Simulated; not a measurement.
## Run report: CH$_{5}$FN$_{2}$Si, molecular dynamics (part 1 of 2)

CH$_{5}$FN$_{2}$Si, computed with RKS BLYP/6-31G*.

The geometry comes from this level: PBE0-D4/def2-TZVP.

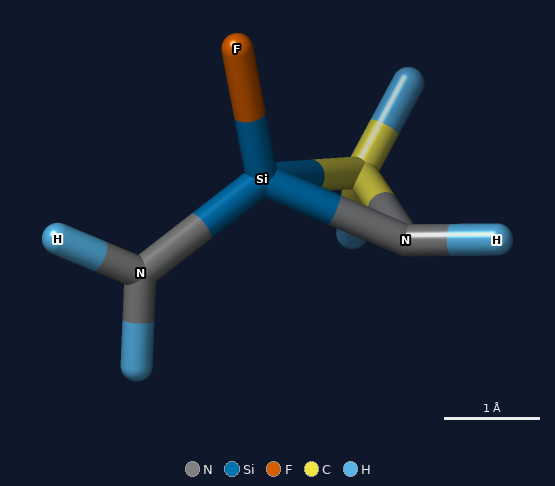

Fig. 1: The starting structure (stick view, seen at a tilt).

## Input file
```yaml
crystal:
  periodic: [false, false, false]
  atoms:
    - {symbol: N, position_ang: [-1.436109, 0.970103, 0.657524]}
    - {symbol: Si, position_ang: [0.025284, 0.519871, -0.042923]}
    - {symbol: F, position_ang: [0.646232, 1.880342, -0.592589]}
    - {symbol: C, position_ang: [0.590212, -1.023831, -0.816695]}
    - {symbol: N, position_ang: [0.931831, -0.695989, 0.631030]}
    - {symbol: H, position_ang: [-2.000952, 0.322951, 1.178193]}
    - {symbol: H, position_ang: [-1.913450, 1.819467, 0.412173]}
    - {symbol: H, position_ang: [0.005984, -1.934146, -0.943106]}
    - {symbol: H, position_ang: [1.420116, -0.967511, -1.523582]}
    - {symbol: H, position_ang: [1.814050, -0.942359, 1.042975]}
basis:
  gaussian: {orbitals: "6-31G*"}
hamiltonian: {xc: {name: BLYP}}
md: {timestep: 1 fs, n_steps: 20, ensemble: nvt_langevin, temperature: 700, initial_velocities: maxwell_boltzmann, friction: 0.01, seed: 41}
```

Run as:
```bash
dft run in.yaml --threads 4 --pin off --events-out ev --progress --plain --max-ram 10444MiB
```

## Output
```
Functional definition: BLYP
  name "BLYP"
  cite "Becke, Phys. Rev. A 38, 3098 (1988) doi:10.1103/PhysRevA.38.3098"
  cite "Lee, Yang & Parr, Phys. Rev. B 37, 785 (1988) doi:10.1103/PhysRevB.37.785"
  parameter beta = 0.0042
  parameter a = 0.04918
  parameter b = 0.132
  parameter c = 0.2533
  parameter d = 0.349
  exchange = b88_x(beta = beta)
  correlation = lyp_c(a = a, b = b, c = c, d = d)
1077 factors; their error is unknown
mean field evaluation 1: about -14674.2209 eV, gradient 9.3e1 eV
mean field evaluation 2: about -14633.5599 eV, gradient 1.5e2 eV
mean field evaluation 4: about -14691.3641 eV, gradient 1.3e1 eV
mean field evaluation 8: about -14691.6540 eV, gradient 7.6e-2 eV
mean field evaluation 16: about -14691.5798 eV, gradient 1.2e-4 eV
mean field -14691.57984681 eV, -539.9056010598 hartree, gradient 2.5e-5 eV, S^2 0.000000; 0 other end points of the search recorded, 0 dependent functions left out
the calculation of the forces begins
reference -14691.58013992 eV, -539.9056118315 hartree; 24, 24 occupied and 65, 65 virtual orbitals, 1077 factors
md step     0: t =     0.00 fs  T =   630.0 K  F+E_penalty+E_count = -14691.57984681 eV  E_kin = 0.814338 eV  (27 SCF iters)
these checks for a lower state are left out or cut short: starts, cluster_reference, orbital_swaps, neighbouring_geometries, increment
1077 factors; their error is unknown
mean field -14691.47521971 eV, -539.9017560849 hartree, gradient 9.5e-6 eV, S^2 0.000000; 0 other end points of the search recorded, 0 dependent functions left out
[... from here on the field's lines of each further geometry are left out, up to the last ...]
md step     1: t =     1.00 fs  T =   521.9 K  F+E_penalty+E_count = -14691.47521971 eV  E_kin = 0.674625 eV  (31 SCF iters)
md step     2: t =     2.00 fs  T =   447.7 K  F+E_penalty+E_count = -14691.38709619 eV  E_kin = 0.578658 eV  (31 SCF iters)
md step     3: t =     3.00 fs  T =   420.6 K  F+E_penalty+E_count = -14691.37538884 eV  E_kin = 0.543688 eV  (32 SCF iters)
md step     4: t =     4.00 fs  T =   414.8 K  F+E_penalty+E_count = -14691.38935153 eV  E_kin = 0.536176 eV  (32 SCF iters)
md step     5: t =     5.00 fs  T =   360.1 K  F+E_penalty+E_count = -14691.35854833 eV  E_kin = 0.465426 eV  (32 SCF iters)
md step     6: t =     6.00 fs  T =   314.6 K  F+E_penalty+E_count = -14691.30197675 eV  E_kin = 0.406642 eV  (32 SCF iters)
md step     7: t =     7.00 fs  T =   301.0 K  F+E_penalty+E_count = -14691.27852344 eV  E_kin = 0.389094 eV  (31 SCF iters)
md step     8: t =     8.00 fs  T =   320.0 K  F+E_penalty+E_count = -14691.30582331 eV  E_kin = 0.413680 eV  (32 SCF iters)
md step     9: t =     9.00 fs  T =   388.2 K  F+E_penalty+E_count = -14691.35999942 eV  E_kin = 0.501793 eV  (33 SCF iters)
md step    10: t =    10.00 fs  T =   417.5 K  F+E_penalty+E_count = -14691.41217110 eV  E_kin = 0.539602 eV  (31 SCF iters)
md step    11: t =    11.00 fs  T =   411.2 K  F+E_penalty+E_count = -14691.45057782 eV  E_kin = 0.531547 eV  (31 SCF iters)
md step    12: t =    12.00 fs  T =   431.8 K  F+E_penalty+E_count = -14691.48041059 eV  E_kin = 0.558120 eV  (31 SCF iters)
md step    13: t =    13.00 fs  T =   442.6 K  F+E_penalty+E_count = -14691.48241297 eV  E_kin = 0.572059 eV  (30 SCF iters)
md step    14: t =    14.00 fs  T =   424.3 K  F+E_penalty+E_count = -14691.46424506 eV  E_kin = 0.548440 eV  (32 SCF iters)
md step    15: t =    15.00 fs  T =   410.7 K  F+E_penalty+E_count = -14691.44534628 eV  E_kin = 0.530847 eV  (32 SCF iters)
md step    16: t =    16.00 fs  T =   428.9 K  F+E_penalty+E_count = -14691.43291336 eV  E_kin = 0.554460 eV  (32 SCF iters)
md step    17: t =    17.00 fs  T =   399.3 K  F+E_penalty+E_count = -14691.42220693 eV  E_kin = 0.516130 eV  (29 SCF iters)
md step    18: t =    18.00 fs  T =   410.4 K  F+E_penalty+E_count = -14691.40242849 eV  E_kin = 0.530538 eV  (31 SCF iters)
md step    19: t =    19.00 fs  T =   393.5 K  F+E_penalty+E_count = -14691.34550958 eV  E_kin = 0.508623 eV  (32 SCF iters)
the calculation of the forces begins
reference -14691.28287408 eV, -539.8946875132 hartree; 24, 24 occupied and 65, 65 virtual orbitals, 1077 factors
1077 factors; their error is unknown
mean field evaluation 192: about -14691.2826 eV, gradient 1.0e-2 eV
mean field -14691.28257856 eV, -539.8946766529 hartree, gradient 3.9e-5 eV, S^2 0.000000; 1 other end points of the search recorded, 0 dependent functions left out
the calculation of the forces begins
reference -14691.28287408 eV, -539.8946875132 hartree; 24, 24 occupied and 65, 65 virtual orbitals, 1077 factors
md step    20: t =    20.00 fs  T =   411.2 K  F+E_penalty+E_count = -14691.28257856 eV  E_kin = 0.531470 eV  (30 SCF iters)
```

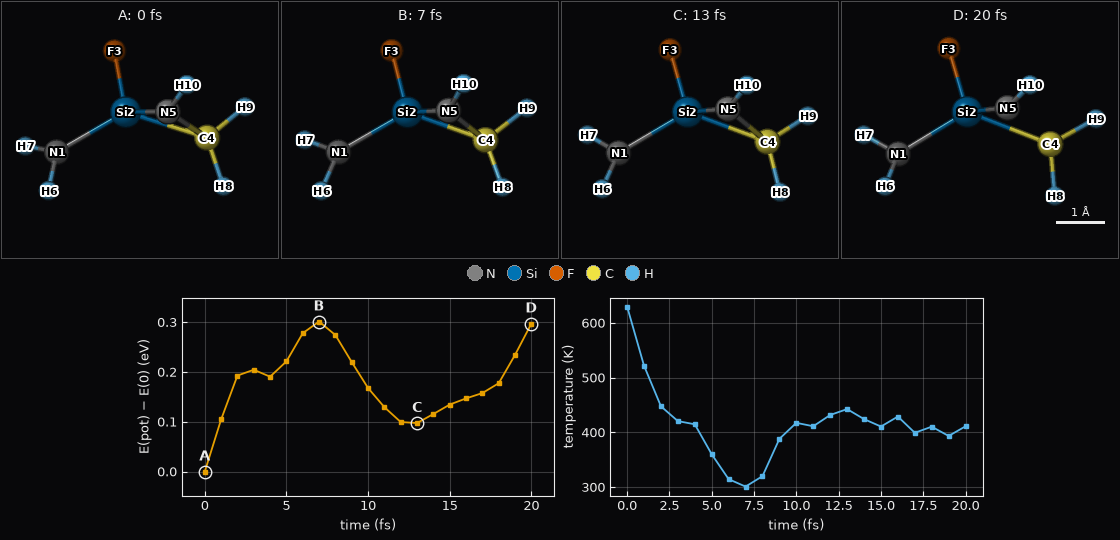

Fig. 2: Frames of the molecular dynamics (ball-and-stick, seen at a tilt) above the curves, on which the letters mark them. The trajectory kept here has 21 frames over 20 fs. The temperature starts at 630 K, ranges from 301 to 630 K and averages 416 K over the second half. The potential energy ends 0.297 eV above its first value. After an unweighted best fit of the last frame on the first, the root-mean-square displacement is 0.15 Å, and H9 has moved furthest (0.24 Å).

```
Total energy: -14691.28287408 eV, -539.8946875132 hartree
Atom 0 at    -1.370585     1.021891     0.722592 Å, force     0.899042    -0.461606    -1.095782 eV/Å
Atom 1 at     0.064073     0.522335    -0.062372 Å, force     1.150791    -0.390025    -0.042545 eV/Å
Atom 2 at     0.720262     1.981870    -0.481023 Å, force    -0.152530    -0.780020    -0.146250 eV/Å
Atom 3 at     0.392151    -1.142274    -0.921760 Å, force     0.893253     1.484096     0.361721 eV/Å
Atom 4 at     0.989621    -0.751976     0.596584 Å, force    -2.389762     0.196613    -1.953619 eV/Å
Atom 5 at    -1.854511     0.477314     1.390342 Å, force    -0.710766    -0.703090     0.921447 eV/Å
Atom 6 at    -1.536264     1.997839     0.750107 Å, force    -0.466862     1.272744     0.224401 eV/Å
Atom 7 at    -0.448183    -1.850287    -0.954918 Å, force     0.347930    -0.373670     0.250671 eV/Å
Atom 8 at     1.177424    -1.303441    -1.739418 Å, force    -0.905431     0.284013     1.002135 eV/Å
Atom 9 at     1.834527    -1.166354     0.889170 Å, force     1.334335    -0.529053     0.477821 eV/Å
Dipole moment:    -0.159339    -0.117396     0.155802 e Å
```

## Trajectory as extended XYZ (Å, eV, eV/Å), 21 frames, from step=0 to step=20
```
10
Properties=species:S:1:pos:R:3:forces:R:3 step=0 time_fs=0.0 energy=-14691.57985 temperature=630.0
N    -1.4361    0.9701    0.6575   -0.2340   0.1216   0.2885
Si    0.0253    0.5199   -0.0429   -0.3418   0.0118  -0.0784
F     0.6462    1.8803   -0.5926    0.5150   1.0567  -0.4418
C     0.5902   -1.0238   -0.8167    0.0019  -0.3498  -0.5150
N     0.9318   -0.6960    0.6310    0.0513  -0.3559   0.6667
H    -2.0010    0.3230    1.1782   -0.3592  -0.3698   0.3162
H    -1.9135    1.8195    0.4122   -0.3166   0.4902  -0.1416
H     0.0060   -1.9341   -0.9431   -0.1786  -0.3684  -0.0906
H     1.4201   -0.9675   -1.5236    0.2874  -0.0473  -0.2974
H     1.8140   -0.9424    1.0430    0.5746  -0.1891   0.2932
10
Properties=species:S:1:pos:R:3:forces:R:3 step=1 time_fs=1.0 energy=-14691.47522 temperature=521.9
N    -1.4278    0.9698    0.6601    0.2994  -0.3564   0.2987
Si    0.0285    0.5166   -0.0472   -0.5435   0.2446   0.1191
F     0.6452    1.8848   -0.5842    0.5139   1.0058  -0.4813
C     0.5748   -1.0244   -0.8171   -0.7100  -0.7525   0.1562
N     0.9341   -0.6961    0.6199   -0.3071  -0.1060   0.7786
H    -2.0111    0.3560    1.1814   -0.5228  -0.7993   0.5733
H    -1.8880    1.8088    0.4305   -0.7127   1.4563  -0.4425
H     0.0066   -1.9498   -0.9131   -0.2284  -0.2921  -0.1953
H     1.3834   -0.9715   -1.4950    1.2181  -0.0323  -1.2088
H     1.8009   -0.9308    1.0476    0.9929  -0.3681   0.4020
10
Properties=species:S:1:pos:R:3:forces:R:3 step=2 time_fs=2.0 energy=-14691.38710 temperature=447.7
N    -1.4192    0.9711    0.6615    0.1255  -0.8108   0.5601
Si    0.0314    0.5133   -0.0514   -0.7205   0.5079   0.2875
F     0.6444    1.8893   -0.5765    0.5082   0.9397  -0.5124
C     0.5593   -1.0251   -0.8174   -1.1447  -1.2541   0.5034
N     0.9351   -0.6966    0.6097   -0.1070  -0.0494   1.0999
H    -2.0296    0.3835    1.1928   -0.2687  -0.7417   0.4271
H    -1.8654    1.8116    0.4445   -0.8271   1.9137  -0.5808
H     0.0026   -1.9682   -0.8873   -0.1679  -0.0655  -0.2886
H     1.3586   -0.9739   -1.4794    1.7405  -0.0550  -1.7620
H     1.7969   -0.9287    1.0564    0.8616  -0.3847   0.2658
10
Properties=species:S:1:pos:R:3:forces:R:3 step=3 time_fs=3.0 energy=-14691.37539 temperature=420.6
N    -1.4105    0.9731    0.6628   -0.6904  -0.7027   0.8412
Si    0.0335    0.5103   -0.0556   -0.8452   0.7981   0.4154
F     0.6436    1.8936   -0.5699    0.4988   0.8620  -0.5342
C     0.5429   -1.0258   -0.8177   -0.8144  -1.6689   0.2195
N     0.9352   -0.6976    0.6000    0.3187  -0.0942   1.4924
H    -2.0504    0.4067    1.2096    0.2113  -0.4593   0.0639
H    -1.8486    1.8308    0.4588   -0.5389   1.5741  -0.5040
H    -0.0051   -1.9830   -0.8670   -0.1096   0.1335  -0.3709
H     1.3507   -0.9791   -1.4806    1.4709  -0.1160  -1.6450
H     1.7976   -0.9331    1.0640    0.4988  -0.3267   0.0218
10
Properties=species:S:1:pos:R:3:forces:R:3 step=4 time_fs=4.0 energy=-14691.38935 temperature=414.8
N    -1.4025    0.9747    0.6645   -1.7159   0.0266   0.9912
Si    0.0356    0.5080   -0.0599   -0.9422   1.0532   0.5361
F     0.6438    1.8976   -0.5640    0.4918   0.7929  -0.5535
C     0.5269   -1.0267   -0.8178    0.1303  -1.9133  -0.5323
N     0.9355   -0.6993    0.5908    0.6684  -0.1285   1.7931
H    -2.0678    0.4276    1.2298    0.6693  -0.1764  -0.3105
H    -1.8342    1.8644    0.4712   -0.0042   0.6023  -0.2855
H    -0.0125   -1.9916   -0.8521   -0.1183   0.2016  -0.4373
H     1.3543   -0.9861   -1.5002    0.6217  -0.1795  -1.0117
H     1.7981   -0.9390    1.0699    0.1991  -0.2789  -0.1896
10
Properties=species:S:1:pos:R:3:forces:R:3 step=5 time_fs=5.0 energy=-14691.35855 temperature=360.1
N    -1.3971    0.9756    0.6666   -2.4033   0.7669   1.0394
Si    0.0379    0.5064   -0.0644   -1.0471   1.2671   0.6710
F     0.6450    1.9017   -0.5588    0.4794   0.7242  -0.5678
C     0.5119   -1.0280   -0.8190    1.1898  -2.0223  -1.3419
N     0.9367   -0.7016    0.5822    0.9624  -0.1557   2.0023
H    -2.0774    0.4440    1.2512    0.9817   0.0487  -0.6053
H    -1.8164    1.8997    0.4785    0.3960  -0.3395  -0.0731
H    -0.0191   -1.9955   -0.8415   -0.1764   0.1631  -0.4880
H     1.3623   -0.9939   -1.5327   -0.3141  -0.2159  -0.2473
H     1.8000   -0.9438    1.0754   -0.0684  -0.2366  -0.3893
10
Properties=species:S:1:pos:R:3:forces:R:3 step=6 time_fs=6.0 energy=-14691.30198 temperature=314.6
N    -1.3936    0.9757    0.6689   -2.5440   1.3663   0.8938
Si    0.0402    0.5049   -0.0682   -1.1226   1.4763   0.7740
F     0.6465    1.9068   -0.5533    0.4490   0.6222  -0.5652
C     0.4978   -1.0299   -0.8216    1.9691  -2.0155  -1.8942
N     0.9385   -0.7039    0.5751    1.2233  -0.2200   2.1131
H    -2.0770    0.4585    1.2646    0.9943   0.0785  -0.6580
H    -1.7951    1.9274    0.4816    0.5766  -0.9588   0.0805
H    -0.0269   -1.9953   -0.8350   -0.2732   0.0402  -0.5134
H     1.3659   -1.0054   -1.5665   -0.9571  -0.2058   0.3279
H     1.8054   -0.9501    1.0754   -0.3155  -0.1834  -0.5585
```

The run behind this (10 atoms in its input) needed 10 s on 4 threads of Intel Xeon 6975P-C. The host was shared, so the time is rough. The program was a development build.
